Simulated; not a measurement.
**GaBHCl (triplet): wB97M-V, B2PLYP over a scan of the distance Ga2–Cl3, cc-pVDZ**

Aim: run GaBHCl (triplet) with these functionals over a scan of the distance Ga2–Cl3, and hold them against the top wave-function level at the same points.

Program: an electronic-structure code, Gaussian basis. Level of theory: cc-pVDZ, all electrons in the functionals, frozen cores in the correlation of double hybrids and RPA. These are calculated values, not measurements.

The runs, in order: wB97M-V, B2PLYP, at 1.682 Å; 1.919 Å; 2.110 Å; 2.287 Å; 2.620 Å; 2.947 Å; 3.369 Å; 3.822 Å; 4.637 Å; 5.582 Å; 7.230 Å.

40 further runs of the same task are left out: 1 for a known fault of the program, 34 that didn't finish, 5 set aside as unsound or not needed.

## Step 1: The geometry

The geometry derives from a PBE0/def2-TZVP stationary point (not a proven minimum). One bond is set to the value named and the two fragments are kept rigid. No spin-orbit coupling is included. The filled d shell of Ga may be among the frozen orbitals whatever the setting's name suggests; the logs give the count.

4 atoms, charge 0, spin multiplicity 3.

Atoms are counted from 1 here; the program's logs count them from 0.

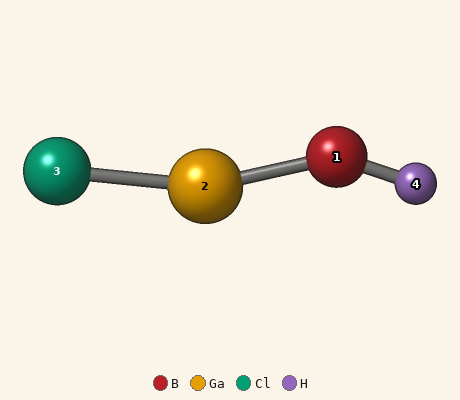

The geometry (boron red, gallium amber, chlorine teal, hydrogen purple); atoms are numbered from 1 in the order of the file.

No dispersion term is added; wB97M-V holds VV10 nonlocal correlation.

The geometry shown and the zero of energy belong to the point 2.110 Å. The yardstick, UCCSDT(Q), and other wave-function levels (R restricted, U unrestricted, valence and pair active spaces) come from earlier runs.

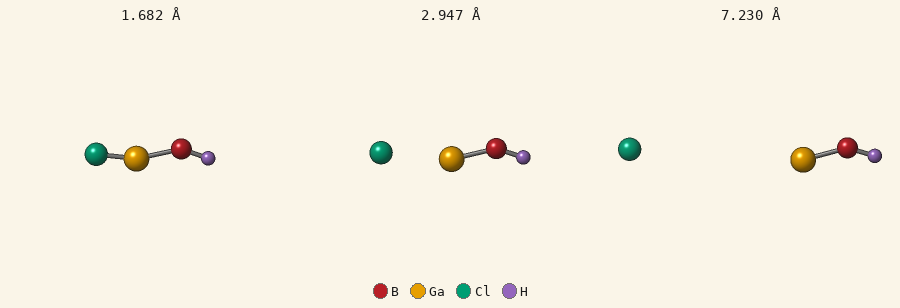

Three points of the scan; sticks are drawn by distance.

## Step 2: wB97M-V, 1.682 Å

The input, in.yaml:

```yaml
crystal:
  periodic: [false, false, false]
  atoms:
    - {symbol: B, position_ang: [0.000000, -0.354325, 2.167341]}
    - {symbol: Ga, position_ang: [0.000000, 0.086630, 0.310401]}
    - {symbol: Cl, position_ang: [0.000000, -0.062669, -1.364960]}
    - {symbol: H, position_ang: [0.000000, 0.012216, 3.292528]}
basis:
  gaussian: {orbitals: cc-pVDZ}
magnetization: {spin_polarized: true, initial_magnetization: 2}
hamiltonian: {xc: {name: wB97M-V}}
output: {orbitals: {seedname: orbitals}}
```

Command:

```
$ dft run in.yaml --threads 1 --pin off --events-out ev --progress --plain --max-ram 2393MiB
```

Output (excerpt; [...] marks lines left out):

```text
Functional definition: wB97M-V
  name "wB97M-V"
  cite "Mardirossian & Head-Gordon, J. Chem. Phys. 144, 214110 (2016) doi:10.1063/1.4952647"
  cite "Becke, J. Chem. Phys. 107, 8554 (1997) doi:10.1063/1.475007"
  cite "Vydrov & Van Voorhis, J. Chem. Phys. 133, 244103 (2010) doi:10.1063/1.3521275"
  # Of w^i u^j: cxij and so on, Table III.
[...]
  gx(w, u) = 1 - cx + cx01*u + cx10*w
  gss(w, u) = css00 + css04*u^4 + css10*w + css20*w^2 + css43*w^4*u^3
  gos(w, u) = cos00 + cos10*w + (cos20 + cos21*u)*w^2 + (cos60 + cos61*u)*w^6
[...]
      + integral(e_c_pw_mod_opposite_spin*gos(b97_w_opposite, b97_u_opposite)) + vv10(b, c)
699 factors; integrals over basis functions are off by at most 1.3e-3 eV
184 factors; integrals over basis functions are off by at most 7.0e-6 eV
[...]
mean field -65583.40115323 eV, -2410.1455383554 hartree, gradient 5.7e-5 eV, S^2 2.003898; 0 other end points of the search recorded, 0 dependent functions left out
reference -65583.40118970 eV, -2410.1455396957 hartree; 28, 26 occupied and 36, 38 virtual orbitals, 699 factors
Total energy: -65583.40118970 eV, -2410.1455396957 hartree
```

Wall time 12 s (1 thread of AMD EPYC 7R43, shared host).

From the report: ⟨S²⟩ of the determinant 2.004 (pure triplet: 2.00).

## Step 3: wB97M-V, 1.919 Å

The input, in.yaml:

```yaml
crystal:
  periodic: [false, false, false]
  atoms:
    - {symbol: B, position_ang: [0.000000, -0.347950, 2.238876]}
    - {symbol: Ga, position_ang: [0.000000, 0.093005, 0.381936]}
    - {symbol: Cl, position_ang: [0.000000, -0.077331, -1.529489]}
    - {symbol: H, position_ang: [0.000000, 0.018591, 3.364063]}
basis:
  gaussian: {orbitals: cc-pVDZ}
magnetization: {spin_polarized: true, initial_magnetization: 2}
hamiltonian: {xc: {name: wB97M-V}}
output: {forces: true, orbitals: {seedname: orbitals}}
```

Same command.

Output:

```text
Functional definition: wB97M-V
  name "wB97M-V"
  cite "Mardirossian & Head-Gordon, J. Chem. Phys. 144, 214110 (2016) doi:10.1063/1.4952647"
  cite "Becke, J. Chem. Phys. 107, 8554 (1997) doi:10.1063/1.475007"
  cite "Vydrov & Van Voorhis, J. Chem. Phys. 133, 244103 (2010) doi:10.1063/1.3521275"
  # Of w^i u^j: cxij and so on, Table III.
  parameter omega = 0.3/bohr
  parameter cx = 0.15
  parameter cx01 = 1.007
  parameter cx10 = 0.259
  parameter css00 = 0.443
  parameter css04 = -1.437
  parameter css10 = -4.535
  parameter css20 = -3.390
  parameter css43 = 4.278
  parameter cos00 = 1.000
  parameter cos10 = 1.358
  parameter cos20 = 2.924
  parameter cos21 = -8.812
  parameter cos60 = -1.390
  parameter cos61 = 9.142
  parameter b = 6.0
  parameter c = 0.01
  gx(w, u) = 1 - cx + cx01*u + cx10*w
  gss(w, u) = css00 + css04*u^4 + css10*w + css20*w^2 + css43*w^4*u^3
  gos(w, u) = cos00 + cos10*w + (cos20 + cos21*u)*w^2 + (cos60 + cos61*u)*w^6
  exchange = spin_sum(e_x_unif_sr(omega)*gx(b97_w, b97_u_x)) + cx*exact_x_sr(omega) + exact_x_lr(omega)
  correlation = spin_sum(e_c_pw_mod_same_spin*gss(b97_w, b97_u_same))
      + integral(e_c_pw_mod_opposite_spin*gos(b97_w_opposite, b97_u_opposite)) + vv10(b, c)
700 factors; integrals over basis functions are off by at most 6.0e-4 eV
184 factors; integrals over basis functions are off by at most 1.2e-5 eV
mean field evaluation 1: about -65585.1341 eV, gradient 1.2e1 eV
mean field evaluation 2: about -65585.8796 eV, gradient 7.8e0 eV
mean field evaluation 4: about -65586.2834 eV, gradient 3.1e-1 eV
mean field evaluation 8: about -65586.3176 eV, gradient 2.5e-2 eV
mean field evaluation 16: about -65586.3177 eV, gradient 2.6e-4 eV
mean field -65586.31768332 eV, -2410.2527188592 hartree, gradient 7.3e-5 eV, S^2 2.004180; 0 other end points of the search recorded, 0 dependent functions left out
the calculation of the forces begins
reference -65586.31771961 eV, -2410.2527201930 hartree; 28, 26 occupied and 36, 38 virtual orbitals, 700 factors
Total energy: -65586.31771961 eV, -2410.2527201930 hartree
Atom 0 at     0.000000    -0.347950     2.238876 Å, force     0.000000     0.218182    -0.381460 eV/Å
Atom 1 at     0.000000     0.093005     0.381936 Å, force    -0.000000     0.261634     5.764517 eV/Å
Atom 2 at     0.000000    -0.077331    -1.529489 Å, force     0.000000    -0.435251    -5.581841 eV/Å
Atom 3 at     0.000000     0.018591     3.364063 Å, force    -0.000000    -0.044565     0.198783 eV/Å
Dipole moment:    -0.000000     0.111213    -0.264537 e Å
```

Run time: 15 s. Hardware: 1 thread of AMD EPYC 7R43, shared host.

From the report: ⟨S²⟩ of the determinant 2.004 (pure triplet: 2.00).

## Step 4: wB97M-V, 2.110 Å

The input, in.yaml:

```yaml
crystal:
  periodic: [false, false, false]
  atoms:
    - {symbol: B, position_ang: [0.000000, -0.342826, 2.296381]}
    - {symbol: Ga, position_ang: [0.000000, 0.098129, 0.439441]}
    - {symbol: Cl, position_ang: [0.000000, -0.089117, -1.661752]}
    - {symbol: H, position_ang: [0.000000, 0.023715, 3.421568]}
basis:
  gaussian: {orbitals: cc-pVDZ}
magnetization: {spin_polarized: true, initial_magnetization: 2}
hamiltonian: {xc: {name: wB97M-V}}
output: {orbitals: {seedname: orbitals}}
```

Launched as before.

Output (excerpt; [...] marks lines left out):

```text
Functional definition: wB97M-V
  name "wB97M-V"
  cite "Mardirossian & Head-Gordon, J. Chem. Phys. 144, 214110 (2016) doi:10.1063/1.4952647"
  cite "Becke, J. Chem. Phys. 107, 8554 (1997) doi:10.1063/1.475007"
  cite "Vydrov & Van Voorhis, J. Chem. Phys. 133, 244103 (2010) doi:10.1063/1.3521275"
  # Of w^i u^j: cxij and so on, Table III.
[...]
  gx(w, u) = 1 - cx + cx01*u + cx10*w
[...]
697 factors; integrals over basis functions are off by at most 6.3e-4 eV
186 factors; integrals over basis functions are off by at most 1.7e-5 eV
[...]
mean field -65586.81475960 eV, -2410.2709860755 hartree, gradient 4.1e-5 eV, S^2 2.004448; 0 other end points of the search recorded, 0 dependent functions left out
reference -65586.81479597 eV, -2410.2709874120 hartree; 28, 26 occupied and 36, 38 virtual orbitals, 697 factors
Total energy: -65586.81479597 eV, -2410.2709874120 hartree
```

Wall time 15 s (1 thread of AMD EPYC 7R43, shared host); peak memory 0.31 GiB.

From the report: ⟨S²⟩ of the determinant 2.004 (pure triplet: 2.00).

## Step 5: wB97M-V, 2.287 Å

The input, in.yaml:

```yaml
crystal:
  periodic: [false, false, false]
  atoms:
    - {symbol: B, position_ang: [0.000000, -0.338052, 2.349951]}
    - {symbol: Ga, position_ang: [0.000000, 0.102903, 0.493011]}
    - {symbol: Cl, position_ang: [0.000000, -0.100097, -1.784962]}
    - {symbol: H, position_ang: [0.000000, 0.028489, 3.475138]}
basis:
  gaussian: {orbitals: cc-pVDZ}
magnetization: {spin_polarized: true, initial_magnetization: 2}
hamiltonian: {xc: {name: wB97M-V}}
output: {orbitals: {seedname: orbitals}}
```

The command is unchanged.

Output (excerpt; [...] marks lines left out):

```text
Functional definition: wB97M-V
  name "wB97M-V"
  cite "Mardirossian & Head-Gordon, J. Chem. Phys. 144, 214110 (2016) doi:10.1063/1.4952647"
  cite "Becke, J. Chem. Phys. 107, 8554 (1997) doi:10.1063/1.475007"
  cite "Vydrov & Van Voorhis, J. Chem. Phys. 133, 244103 (2010) doi:10.1063/1.3521275"
  # Of w^i u^j: cxij and so on, Table III.
[...]
  gx(w, u) = 1 - cx + cx01*u + cx10*w
[...]
695 factors; integrals over basis functions are off by at most 6.6e-4 eV
186 factors; integrals over basis functions are off by at most 2.2e-5 eV
[...]
mean field -65586.64668383 eV, -2410.2648094051 hartree, gradient 5.6e-5 eV, S^2 2.004730; 0 other end points of the search recorded, 0 dependent functions left out
reference -65586.64672032 eV, -2410.2648107460 hartree; 28, 26 occupied and 36, 38 virtual orbitals, 695 factors
Total energy: -65586.64672032 eV, -2410.2648107460 hartree
```

It took 12 s on 1 thread of AMD EPYC 7R43, shared host.

From the report: ⟨S²⟩ of the determinant 2.005 (pure triplet: 2.00).

From 2.110 Å: +3.9 kcal/mol.

## Step 6: wB97M-V, 2.620 Å

The input, in.yaml:

```yaml
crystal:
  periodic: [false, false, false]
  atoms:
    - {symbol: B, position_ang: [0.000000, -0.253973, 1.299588]}
    - {symbol: Ga, position_ang: [0.000000, 0.186982, -0.557352]}
    - {symbol: Cl, position_ang: [0.000000, -0.045576, -3.167011]}
    - {symbol: H, position_ang: [0.000000, 0.112568, 2.424775]}
basis:
  gaussian: {orbitals: cc-pVDZ}
magnetization: {spin_polarized: true, initial_magnetization: 2}
hamiltonian: {xc: {name: wB97M-V}}
output: {orbitals: {seedname: orbitals}}
```

The command is unchanged.

Output (excerpt; [...] marks lines left out):

```text
Functional definition: wB97M-V
  name "wB97M-V"
  cite "Mardirossian & Head-Gordon, J. Chem. Phys. 144, 214110 (2016) doi:10.1063/1.4952647"
  cite "Becke, J. Chem. Phys. 107, 8554 (1997) doi:10.1063/1.475007"
  cite "Vydrov & Van Voorhis, J. Chem. Phys. 133, 244103 (2010) doi:10.1063/1.3521275"
  # Of w^i u^j: cxij and so on, Table III.
[...]
  gx(w, u) = 1 - cx + cx01*u + cx10*w
[...]
695 factors; integrals over basis functions are off by at most 6.9e-4 eV
186 factors; integrals over basis functions are off by at most 2.8e-5 eV
[...]
mean field -65585.75022184 eV, -2410.2318650345 hartree, gradient 3.8e-5 eV, S^2 2.005365; 1 other end points of the search recorded, 0 dependent functions left out
reference -65585.75025873 eV, -2410.2318663901 hartree; 28, 26 occupied and 36, 38 virtual orbitals, 695 factors
Total energy: -65585.75025873 eV, -2410.2318663901 hartree
```

Wall time 14 s (1 thread of AMD EPYC 7R43, shared host).

From the report: ⟨S²⟩ of the determinant 2.005 (pure triplet: 2.00).

From 2.110 Å: +24.5 kcal/mol.

## Step 7: wB97M-V, 2.947 Å

The input, in.yaml:

```yaml
crystal:
  periodic: [false, false, false]
  atoms:
    - {symbol: B, position_ang: [0.000000, -0.246717, 1.381015]}
    - {symbol: Ga, position_ang: [0.000000, 0.194238, -0.475925]}
    - {symbol: Cl, position_ang: [0.000000, -0.067345, -3.411293]}
    - {symbol: H, position_ang: [0.000000, 0.119824, 2.506202]}
basis:
  gaussian: {orbitals: cc-pVDZ}
magnetization: {spin_polarized: true, initial_magnetization: 2}
hamiltonian: {xc: {name: wB97M-V}}
output: {forces: true, orbitals: {seedname: orbitals}}
```

Same command.

Output:

```text
Functional definition: wB97M-V
  name "wB97M-V"
  cite "Mardirossian & Head-Gordon, J. Chem. Phys. 144, 214110 (2016) doi:10.1063/1.4952647"
  cite "Becke, J. Chem. Phys. 107, 8554 (1997) doi:10.1063/1.475007"
  cite "Vydrov & Van Voorhis, J. Chem. Phys. 133, 244103 (2010) doi:10.1063/1.3521275"
  # Of w^i u^j: cxij and so on, Table III.
  parameter omega = 0.3/bohr
  parameter cx = 0.15
  parameter cx01 = 1.007
  parameter cx10 = 0.259
  parameter css00 = 0.443
  parameter css04 = -1.437
  parameter css10 = -4.535
  parameter css20 = -3.390
  parameter css43 = 4.278
  parameter cos00 = 1.000
  parameter cos10 = 1.358
  parameter cos20 = 2.924
  parameter cos21 = -8.812
  parameter cos60 = -1.390
  parameter cos61 = 9.142
  parameter b = 6.0
  parameter c = 0.01
  gx(w, u) = 1 - cx + cx01*u + cx10*w
  gss(w, u) = css00 + css04*u^4 + css10*w + css20*w^2 + css43*w^4*u^3
  gos(w, u) = cos00 + cos10*w + (cos20 + cos21*u)*w^2 + (cos60 + cos61*u)*w^6
  exchange = spin_sum(e_x_unif_sr(omega)*gx(b97_w, b97_u_x)) + cx*exact_x_sr(omega) + exact_x_lr(omega)
  correlation = spin_sum(e_c_pw_mod_same_spin*gss(b97_w, b97_u_same))
      + integral(e_c_pw_mod_opposite_spin*gos(b97_w_opposite, b97_u_opposite)) + vv10(b, c)
695 factors; integrals over basis functions are off by at most 7.0e-4 eV
186 factors; integrals over basis functions are off by at most 3.2e-5 eV
mean field evaluation 1: about -65582.4964 eV, gradient 1.5e1 eV
mean field evaluation 2: about -65582.6099 eV, gradient 1.8e1 eV
mean field evaluation 4: about -65584.7022 eV, gradient 1.0e0 eV
mean field evaluation 8: about -65584.7658 eV, gradient 1.5e-1 eV
mean field evaluation 16: about -65584.7699 eV, gradient 1.8e-2 eV
mean field evaluation 32: about -65584.6837 eV, gradient 1.4e0 eV
mean field -65584.76994927 eV, -2410.1958406820 hartree, gradient 4.7e-5 eV, S^2 2.009186; 3 other end points of the search recorded, 0 dependent functions left out
the calculation of the forces begins
reference -65584.76998674 eV, -2410.1958420588 hartree; 28, 26 occupied and 36, 38 virtual orbitals, 695 factors
Total energy: -65584.76998674 eV, -2410.1958420588 hartree
Atom 0 at     0.000000    -0.246717     1.381015 Å, force    -0.000000    -0.494752     0.491726 eV/Å
Atom 1 at     0.000000     0.194238    -0.475925 Å, force     0.000000     0.178838    -3.449778 eV/Å
Atom 2 at     0.000000    -0.067345    -3.411293 Å, force    -0.000000     0.166592     2.807505 eV/Å
Atom 3 at     0.000000     0.119824     2.506202 Å, force     0.000000     0.149323     0.150548 eV/Å
Dipole moment:     0.000000     0.070604     1.033854 e Å
```

Wall time 25 s (1 thread of AMD EPYC 7R43, shared host).

From the report: ⟨S²⟩ of the determinant 2.009 (pure triplet: 2.00).

From 2.110 Å: +47.2 kcal/mol.

## Step 8: wB97M-V, 3.369 Å

The input, in.yaml:

```yaml
crystal:
  periodic: [false, false, false]
  atoms:
    - {symbol: B, position_ang: [0.000000, -0.237353, 1.486099]}
    - {symbol: Ga, position_ang: [0.000000, 0.203602, -0.370841]}
    - {symbol: Cl, position_ang: [0.000000, -0.095438, -3.726543]}
    - {symbol: H, position_ang: [0.000000, 0.129188, 2.611286]}
basis:
  gaussian: {orbitals: cc-pVDZ}
magnetization: {spin_polarized: true, initial_magnetization: 2}
hamiltonian: {xc: {name: wB97M-V}}
output: {orbitals: {seedname: orbitals}}
```

Same command.

Output (excerpt; [...] marks lines left out):

```text
Functional definition: wB97M-V
  name "wB97M-V"
  cite "Mardirossian & Head-Gordon, J. Chem. Phys. 144, 214110 (2016) doi:10.1063/1.4952647"
  cite "Becke, J. Chem. Phys. 107, 8554 (1997) doi:10.1063/1.475007"
  cite "Vydrov & Van Voorhis, J. Chem. Phys. 133, 244103 (2010) doi:10.1063/1.3521275"
  # Of w^i u^j: cxij and so on, Table III.
[...]
  gx(w, u) = 1 - cx + cx01*u + cx10*w
[...]
695 factors; integrals over basis functions are off by at most 7.0e-4 eV
186 factors; integrals over basis functions are off by at most 3.5e-5 eV
[...]
mean field -65583.80899730 eV, -2410.1605263483 hartree, gradient 1.9e-5 eV, S^2 2.125217; 4 other end points of the search recorded, 0 dependent functions left out
reference -65583.80903560 eV, -2410.1605277558 hartree; 28, 26 occupied and 36, 38 virtual orbitals, 695 factors
Total energy: -65583.80903560 eV, -2410.1605277558 hartree
```

It took 24 s on 1 thread of AMD EPYC 7R43, shared host; peak memory 0.31 GiB.

From the report: ⟨S²⟩ of the determinant 2.125 (pure triplet: 2.00).

From 2.110 Å: +69.3 kcal/mol.

(Continued in part 2 of 3.)
